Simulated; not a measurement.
# Phonon branches of AgCl

Chlorargyrite (AgCl, space group Fm3̄m, No. 225), a = 5.612 Å. The plot shows phonons computed with PBE from force constants that density-functional perturbation theory gave on 4 × 4 × 4 wavevectors (a plane-wave cutoff of 420 eV and 8 × 8 × 8 k-points), at the computed lattice constants. The density of states is smoothed a little.

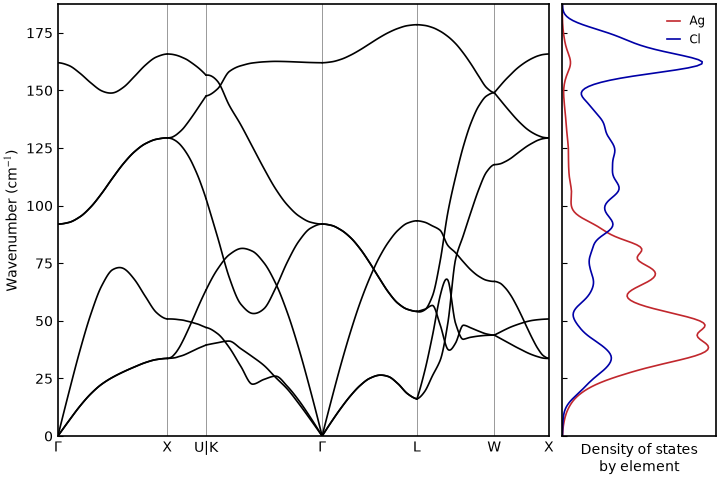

On the lines shown the spectrum ends at 178 cm⁻¹, at L. In the lowest 30 % of the frequency range Ag has 77 % of the density of states, in the highest quarter Cl has 95 %. The slopes of the acoustic branches next to Γ give speeds of sound towards X of 1.1 km/s for the two transverse waves and 3.2 km/s for the longitudinal one. With these modes the heat capacity at 300 K is 98 % of the Dulong–Petit value. The LO–TO splitting is included. It puts the highest mode at Γ, approached from X, at 162 cm⁻¹; without it all modes there would lie at 92.0 cm⁻¹ or below.

| point | frequencies (cm⁻¹) |
| --- | --- |
| Γ | 0.0 (3×), 92.0 (2×), 162 |
| X | 33.7 (2×), 50.8, 129 (2×), 166 |
| U, K | 39.5, 47.1, 63.4, 103, 148, 157 |
| L | 16.1 (2×), 54.1 (2×), 93.4, 178 |
| W | 43.8 (2×), 67.1, 118, 149 (2×) |

The run (DFPT phonons, PBE, AgCl, 2 atoms, k-mesh 8×8×8, cutoff 420 eV, q-mesh 4×4×4) took 3.4 min on 2 threads of Arm Neoverse V1, shared host.
